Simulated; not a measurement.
# Thermal expansion of AlP

AlP (space group F4̄3m, No. 216), a = 5.508 Å. Computed with PBE phonons from the program in the quasi-harmonic approximation.

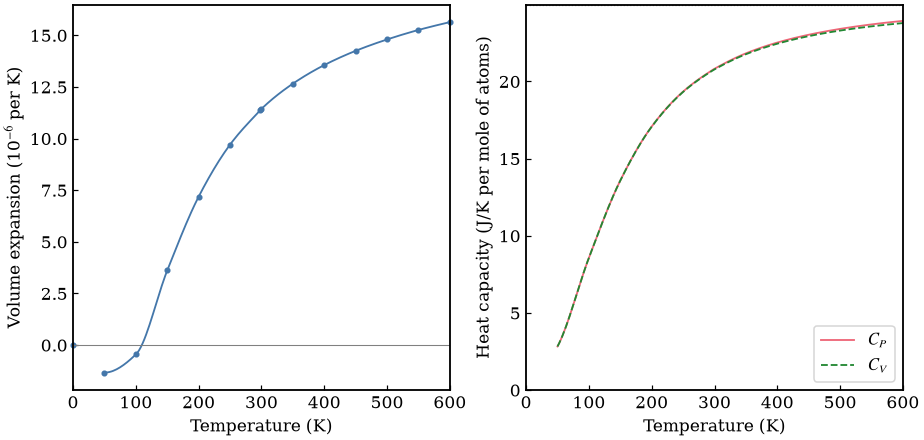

At 300 K the volume grows by 11.4 × 10⁻⁶ per kelvin, which is 3.8 × 10⁻⁶ for a length. Below about 110 K the coefficient is negative: there the crystal contracts as it warms. At 600 K the heat capacity at constant pressure exceeds that at constant volume by 0.14 J/K per mole of atoms. These are quasi-harmonic values: phonons at several volumes, no other anharmonic effects.

Cost of the run (DFPT phonons and thermal expansion, PBE, AlP, 2 atoms, k-mesh 8×8×8, cutoff 487.2 eV, q-mesh 4×4×4): 2.7 min of wall time on 4 threads of Arm Neoverse V2, shared host.
